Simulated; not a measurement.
# Infrared spectrum of HfSiO₄ from first principles

Hafnon (HfSiO₄, space group I4₁/amd, No. 141), a = 6.524 Å and c = 5.923 Å. The modes were computed with LDA from the forces in 2 × 2 × 2 supercells with displaced atoms, at the computed lattice constants. Each line is drawn with a width of 12 cm⁻¹, chosen for the plot; the lines are those of transverse modes, and the longitudinal ones of polar modes lie higher.

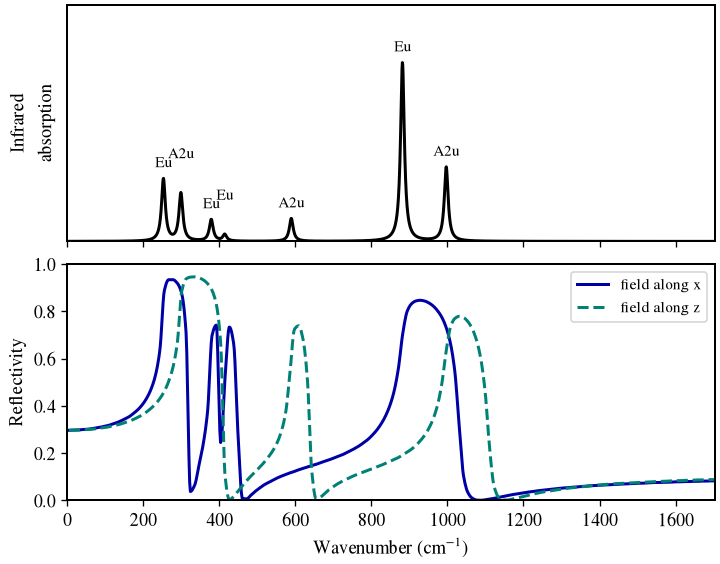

Of the 36 modes at the zone centre three are acoustic. The other 33 lie at 24 frequencies. The strongest infrared line is the Eu one at 881.9 cm⁻¹. With the field along x more than 80 % of the light is reflected from about 250 to 305 cm⁻¹ and from about 895 to 975 cm⁻¹: reststrahlen bands. The reflectivity treats each mode as an oscillator whose damping is assumed to be 2 % of its frequency.

Cost of the run (finite-displacement phonons and thermal conductivity, LDA, HfSiO4, 12 atoms in the unit cell, k-mesh 6×6×6, cutoff 420 eV, supercell 2×2×2, third-order supercell 2×2×2, dense mesh 11×11×11): 35 min of wall time on 1 × NVIDIA GB200 (shared by up to 2 runs) with 18 threads of Arm Neoverse V2, shared host.
